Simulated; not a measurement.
# Ir: phonon dispersion

Iridium (Ir) in the cubic space group Fm3̄m, a = 3.870 Å. Frequencies computed with PBE by density-functional perturbation theory on 4 × 4 × 4 wavevectors (a plane-wave cutoff of 420 eV and 20 × 20 × 20 k-points), at the computed lattice constants. The density of states beside it is slightly smoothed.

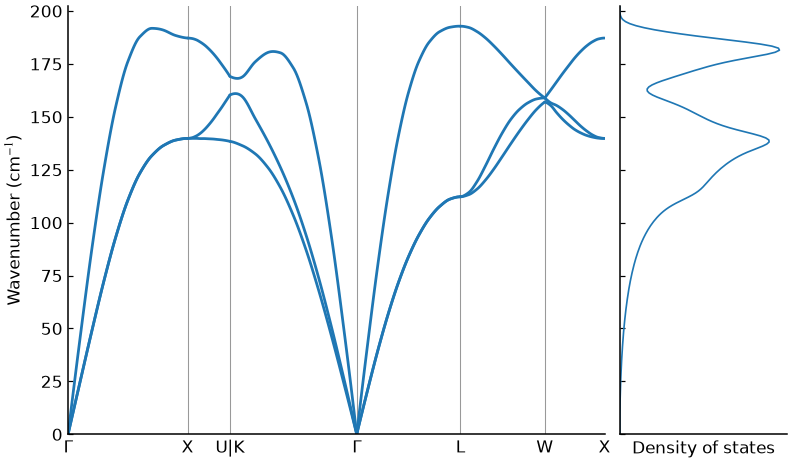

One atom in the primitive cell leaves just the three acoustic branches. On the lines shown the spectrum ends at 193 cm⁻¹, at L. Half of the modes lie below 140 cm⁻¹. Along Γ–X, for example, the two lowest branches coincide: they are the transverse acoustic pair, which reaches 140 cm⁻¹ at X. The slopes of the acoustic branches next to Γ give speeds of sound towards X of 2.9 km/s for the two transverse waves and 5.3 km/s for the longitudinal one.

Measured cost: 2.1 min on 4 threads of Arm Neoverse V2, shared host (DFPT phonons, PBE, Ir, 1 atom, k-mesh 20×20×20, cutoff 420 eV, q-mesh 4×4×4).
